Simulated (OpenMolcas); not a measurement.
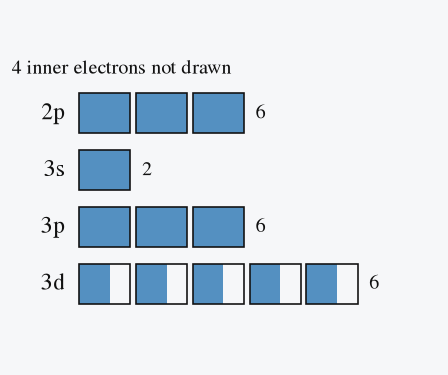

The outer shells of the leading configuration of the lowest level: a box for each of the 2l + 1 orbitals, shaded by the share of the shell that is filled, with the electron count at the right.

## Run report: Co³⁺, multiconfigurational calculation (part 1 of 2)

Co³⁺, among 4 point charges of −3 e at 1.73 Å, square (D4h), whose field is part of the energies. Computed at this level: state-averaged CASSCF, active space 6 electrons in the shell 3d, basis ANO-RCC-VTZP, DKH2 scalar Hamiltonian, spin-orbit coupling by RASSI with atomic mean-field integrals (OpenMolcas).

Output (extracts):
```
--- SEWARD ---
Basis set label: CO.ANO-RCC...6S5P3D2F1G.

      Electronic valence basis set:
      ------------------
      Associated Effective Charge  27.000000 au
      Associated Actual Charge     27.000000 au
      Nuclear Model: Point charge

      Shell  nPrim  nBasis  Cartesian Spherical Contaminant
         s      21       6        X
         p      15       5        X
         d      10       3                 X
         f       6       2                 X
         g       4       1                 X
                  Relativistic Douglas-Kroll-Hess integrals:
                    - DKH order of Hamiltonian: 2
                    - DKH order of Properties : 0
                  Atomic mean-field integrals
--- RASSCF ---
Wave function specifications:
      -----------------------------

      Number of closed shell electrons          18
      Number of electrons in active shells       6
      Max number of holes in RAS1 space          0
      Max nr of electrons in RAS3 space          0
      Number of inactive orbitals                9
      Number of active orbitals                  5
      Number of secondary orbitals              45
      Spin quantum number                      2.0
      State symmetry                             1
Orbital specifications:
      -----------------------

      Symmetry species                           1   2
                                                ag  au
      Frozen orbitals                            0   0
      Inactive orbitals                          3   6
      Active orbitals                            5   0
      RAS1 orbitals                              0   0
      RAS2 orbitals                              5   0
      RAS3 orbitals                              0   0
      Secondary orbitals                        22  23
      Deleted orbitals                           0   0
      Number of basis functions                 30  29
      Number of CSFs                             5
      Number of root(s) required                 5
      Iter CI   SX   CI       RASSCF       Energy    max ROT     max BLB   max BLB  Level Ln srch  Step   QN
          iter iter root      energy       change     param      element    value   shift minimum  type update
 Nr of preliminary CI iterations:   1
      Total energies have been shifted. Add                -1000.00 au
        1   1   11    0  -400.54979668    0.00E+00  -1.87E-01*   8  16 1  6.28E-01*  0.22   0.00    SX    NO
        2   1   14    0  -400.83848748   -2.89E-01*  5.64E-02    6  12 2  3.35E-01*  0.63   0.00    SX    NO
        3   1   13    0  -400.87845389   -4.00E-02* -2.59E-02    5  11 2 -8.93E-02*  0.44   0.00    SX    NO
        4   1   12    0  -400.88366602   -5.21E-03*  1.42E-02    6  12 2  4.89E-02*  0.52   0.00    SX    NO
        5   1   12    0  -400.88487209   -1.21E-03*  3.52E-03    4  10 2 -2.09E-02*  0.48   0.71    QN   YES
        6   1   10    0  -400.88518395   -3.12E-04*  5.10E-03    5  18 1 -1.69E-03*  0.49   1.11    QN   YES
        7   1    9    0  -400.88522248   -3.85E-05* -7.44E-03    5  13 1 -1.03E-03*  0.49   2.49    LS   YES
        8   1   10    0  -400.88524393   -2.14E-05* -2.61E-03    4  10 2  3.02E-03*  0.49   1.02    QN   YES
        9   1   10    0  -400.88525414   -1.02E-05* -1.07E-03    8  16 1 -9.02E-04*  0.49   1.38    QN   YES
       10   1    8    0  -400.88525543   -1.29E-06* -2.37E-04    8  21 1 -1.23E-04*  0.49   1.12    QN   YES
       11   1    7    0  -400.88525552   -9.68E-08* -1.30E-04    5  11 2 -7.18E-05   0.49   1.55    LS   YES
       12   1    7    0  -400.88525554   -1.39E-08*  7.85E-05    8  16 1  9.46E-05   0.49   1.00    QN   YES
       13   1    7    0  -400.88525555   -1.23E-08* -9.16E-05    8  16 1  2.52E-05   0.49   1.63    QN   YES
       14   1    5    0  -400.88525555   -3.79E-09   2.79E-05    5  11 2  1.09E-05   0.49   1.17    QN   YES
      Convergence after 14 iterations
       15   1    5    0  -400.88525555   -3.53E-10   2.79E-05    8  16 1 -6.38E-06   0.49   1.17    QN   YES
      Natural orbitals and occupation numbers for root  1
      sym 1:   1.000000   1.000000   2.000000   1.000000   1.000000
      Natural orbitals and occupation numbers for root  2
      sym 1:   1.000000   2.000000   1.000000   1.000000   1.000000
      Natural orbitals and occupation numbers for root  3
      sym 1:   1.000000   1.000000   1.000000   2.000000   1.000000
::    RASSCF root number  1 Total energy:  -1400.93062799
::    RASSCF root number  2 Total energy:  -1400.92482166
::    RASSCF root number  3 Total energy:  -1400.92482166
::    RASSCF root number  4 Total energy:  -1400.84352995
::    RASSCF root number  5 Total energy:  -1400.80247650
--- RASSCF ---
Wave function specifications:
      -----------------------------

      Number of closed shell electrons          18
      Number of electrons in active shells       6
      Max number of holes in RAS1 space          0
      Max nr of electrons in RAS3 space          0
      Number of inactive orbitals                9
      Number of active orbitals                  5
      Number of secondary orbitals              45
      Spin quantum number                      1.0
      State symmetry                             1
Orbital specifications:
      -----------------------

      Symmetry species                           1   2
                                                ag  au
      Frozen orbitals                            0   0
      Inactive orbitals                          3   6
      Active orbitals                            5   0
      RAS1 orbitals                              0   0
      RAS2 orbitals                              5   0
      RAS3 orbitals                              0   0
      Secondary orbitals                        22  23
      Deleted orbitals                           0   0
      Number of basis functions                 30  29
      Number of CSFs                            45
      Number of root(s) required                45
      Iter CI   SX   CI       RASSCF       Energy    max ROT     max BLB   max BLB  Level Ln srch  Step   QN
          iter iter root      energy       change     param      element    value   shift minimum  type update
 Nr of preliminary CI iterations:   1
      Total energies have been shifted. Add                -1000.00 au
        1   1   12    0  -400.70790339    0.00E+00   1.01E-02    8  16 1 -2.20E-02*  0.46   0.00    SX    NO
        2   1   13    0  -400.70887921   -9.76E-04*  5.76E-03    4  12 2 -2.05E-02*  0.43   0.00    SX    NO
        3   1   12    0  -400.70912790   -2.49E-04* -5.76E-03    6  11 2  4.14E-03*  0.44   0.00    SX    NO
        4   1   12    0  -400.70923008   -1.02E-04*  3.46E-03    4  12 2 -4.89E-03*  0.43   0.00    SX    NO
        5   1   10    0  -400.70927868   -4.86E-05*  6.67E-03    6  11 2  1.07E-03*  0.43   1.45    QN   YES
        6   1   10    0  -400.70932032   -4.16E-05*  2.92E-03    6  11 2  1.48E-03*  0.43   1.44    LS   YES
        7   1   10    0  -400.70932478   -4.46E-06* -5.90E-04    4  12 2  1.64E-03*  0.43   1.01    QN   YES
        8   1    9    0  -400.70932664   -1.86E-06*  7.53E-04    4  12 2  2.50E-04*  0.43   1.42    QN   YES
        9   1    9    0  -400.70932720   -5.67E-07*  7.35E-04    6  11 2 -2.43E-04*  0.43   1.57    QN   YES
       10   1    8    0  -400.70932745   -2.46E-07* -2.91E-04    4  12 2 -2.45E-04*  0.43   1.35    QN   YES
       11   1    7    0  -400.70932750   -4.64E-08*  4.72E-05    4  12 2 -7.19E-05   0.43   1.23    QN   YES
       12   1    6    0  -400.70932750   -4.92E-09  -3.45E-05    4  17 1 -9.02E-06   0.43   1.28    QN   YES
      Convergence after 12 iterations
       13   1    6    0  -400.70932750   -8.69E-10  -3.45E-05    4  12 2  1.16E-05   0.43   1.28    QN   YES
      Natural orbitals and occupation numbers for root  1
      sym 1:   1.044060   1.924746   1.001830   1.924746   0.104617
      Natural orbitals and occupation numbers for root  2
      sym 1:   1.918518   1.039395   1.003597   1.886759   0.151730
      Natural orbitals and occupation numbers for root  3
      sym 1:   1.918518   1.886759   1.039395   1.003597   0.151730
::    RASSCF root number  1 Total energy:  -1400.85591291
::    RASSCF root number  2 Total energy:  -1400.84263141
::    RASSCF root number  3 Total energy:  -1400.84263140
::    RASSCF root number  4 Total energy:  -1400.83036381
::    RASSCF root number  5 Total energy:  -1400.82414370
::    RASSCF root number  6 Total energy:  -1400.81859275
::    RASSCF root number  7 Total energy:  -1400.81859275
::    RASSCF root number  8 Total energy:  -1400.81121974
::    RASSCF root number  9 Total energy:  -1400.81121974
::    RASSCF root number 10 Total energy:  -1400.80252356
::    RASSCF root number 11 Total energy:  -1400.79566501
::    RASSCF root number 12 Total energy:  -1400.79566500
::    RASSCF root number 13 Total energy:  -1400.79440856
::    RASSCF root number 14 Total energy:  -1400.79022927
::    RASSCF root number 15 Total energy:  -1400.78886019
::    RASSCF root number 16 Total energy:  -1400.78185513
::    RASSCF root number 17 Total energy:  -1400.78185513
::    RASSCF root number 18 Total energy:  -1400.77156171
::    RASSCF root number 19 Total energy:  -1400.76191919
::    RASSCF root number 20 Total energy:  -1400.75848513
::    RASSCF root number 21 Total energy:  -1400.75848513
::    RASSCF root number 22 Total energy:  -1400.73794027
::    RASSCF root number 23 Total energy:  -1400.71961238
::    RASSCF root number 24 Total energy:  -1400.71961238
::    RASSCF root number 25 Total energy:  -1400.71397377
::    RASSCF root number 26 Total energy:  -1400.70764975
::    RASSCF root number 27 Total energy:  -1400.70764975
::    RASSCF root number 28 Total energy:  -1400.70233158
::    RASSCF root number 29 Total energy:  -1400.69353700
::    RASSCF root number 30 Total energy:  -1400.68087489
--- RASSCF ---
Wave function specifications:
      -----------------------------

      Number of closed shell electrons          18
      Number of electrons in active shells       6
      Max number of holes in RAS1 space          0
      Max nr of electrons in RAS3 space          0
      Number of inactive orbitals                9
      Number of active orbitals                  5
      Number of secondary orbitals              45
      Spin quantum number                      0.0
      State symmetry                             1
Orbital specifications:
      -----------------------

      Symmetry species                           1   2
                                                ag  au
      Frozen orbitals                            0   0
      Inactive orbitals                          3   6
      Active orbitals                            5   0
      RAS1 orbitals                              0   0
      RAS2 orbitals                              5   0
      RAS3 orbitals                              0   0
      Secondary orbitals                        22  23
      Deleted orbitals                           0   0
      Number of basis functions                 30  29
      Number of CSFs                            50
      Number of root(s) required                50
      Iter CI   SX   CI       RASSCF       Energy    max ROT     max BLB   max BLB  Level Ln srch  Step   QN
          iter iter root      energy       change     param      element    value   shift minimum  type update
 Nr of preliminary CI iterations:   1
      Total energies have been shifted. Add                -1000.00 au
        1   1   11    0  -400.62215256    0.00E+00  -8.88E-03    4  12 1 -8.86E-03*  0.40   0.00    SX    NO
        2   1   12    0  -400.62245389   -3.01E-04* -2.85E-03    4  12 2 -1.25E-02*  0.38   0.00    SX    NO
        3   1   12    0  -400.62254005   -8.62E-05* -3.88E-03    4  12 2  3.39E-03*  0.39   0.00    SX    NO
        4   1   11    0  -400.62257242   -3.24E-05*  1.24E-03    4  12 2 -3.86E-03*  0.38   0.00    SX    NO
        5   1   11    0  -400.62258528   -1.29E-05*  1.66E-03    4  12 2  1.43E-03*  0.38   0.84    QN   YES
        6   1   10    0  -400.62259179   -6.50E-06*  1.37E-03    4  12 2  3.55E-04*  0.38   1.83    LS   YES
        7   1   10    0  -400.62259350   -1.71E-06* -5.28E-04    4  12 2 -5.38E-04*  0.38   1.01    QN   YES
        8   1    8    0  -400.62259405   -5.51E-07*  2.70E-04    6  14 1  6.99E-05   0.38   1.32    QN   YES
        9   1    8    0  -400.62259417   -1.25E-07*  3.35E-04    4  12 2  6.84E-05   0.38   1.68    QN   YES
       10   1    8    0  -400.62259424   -6.51E-08*  1.32E-04    4  12 2  6.09E-05   0.38   1.33    QN   YES
       11   1    7    0  -400.62259425   -1.11E-08* -1.93E-05    4  12 1 -1.60E-05   0.38   1.22    QN   YES
       12   1    6    0  -400.62259425   -1.01E-09   1.08E-05    4  17 1 -3.00E-06   0.38   1.22    QN   YES
      Convergence after 12 iterations
       13   1    6    0  -400.62259425   -1.41E-10   1.08E-05    4  17 1 -2.33E-06   0.38   1.22    QN   YES
      Natural orbitals and occupation numbers for root  1
      sym 1:   1.143938   1.776901   1.035593   1.776901   0.266668
      Natural orbitals and occupation numbers for root  2
      sym 1:   1.678599   0.297311   1.433641   1.295224   1.295225
      Natural orbitals and occupation numbers for root  3
      sym 1:   1.629085   0.373739   1.928144   1.034516   1.034516
::    RASSCF root number  1 Total energy:  -1400.77571028
::    RASSCF root number  2 Total energy:  -1400.77223465
::    RASSCF root number  3 Total energy:  -1400.77219176
::    RASSCF root number  4 Total energy:  -1400.77175245
::    RASSCF root number  5 Total energy:  -1400.77175244
::    RASSCF root number  6 Total energy:  -1400.76279386
::    RASSCF root number  7 Total energy:  -1400.75829246
::    RASSCF root number  8 Total energy:  -1400.75829245
::    RASSCF root number  9 Total energy:  -1400.75213847
::    RASSCF root number 10 Total energy:  -1400.74602619
::    RASSCF root number 11 Total energy:  -1400.74210032
::    RASSCF root number 12 Total energy:  -1400.74210032
::    RASSCF root number 13 Total energy:  -1400.74111002
::    RASSCF root number 14 Total energy:  -1400.73599367
::    RASSCF root number 15 Total energy:  -1400.73599367
::    RASSCF root number 16 Total energy:  -1400.72651249
::    RASSCF root number 17 Total energy:  -1400.72530566
::    RASSCF root number 18 Total energy:  -1400.72454316
::    RASSCF root number 19 Total energy:  -1400.69413749
::    RASSCF root number 20 Total energy:  -1400.69233606
::    RASSCF root number 21 Total energy:  -1400.68728086
::    RASSCF root number 22 Total energy:  -1400.68728085
::    RASSCF root number 23 Total energy:  -1400.68676725
::    RASSCF root number 24 Total energy:  -1400.68248704
::    RASSCF root number 25 Total energy:  -1400.67867405
::    RASSCF root number 26 Total energy:  -1400.66810536
::    RASSCF root number 27 Total energy:  -1400.66810535
::    RASSCF root number 28 Total energy:  -1400.64671895
::    RASSCF root number 29 Total energy:  -1400.64671895
::    RASSCF root number 30 Total energy:  -1400.62027379
```

(Continued in part 2.) Outcome of the run: converged.

The OpenMolcas run behind this needed 32 s of wall time on one thread (processor not recorded).
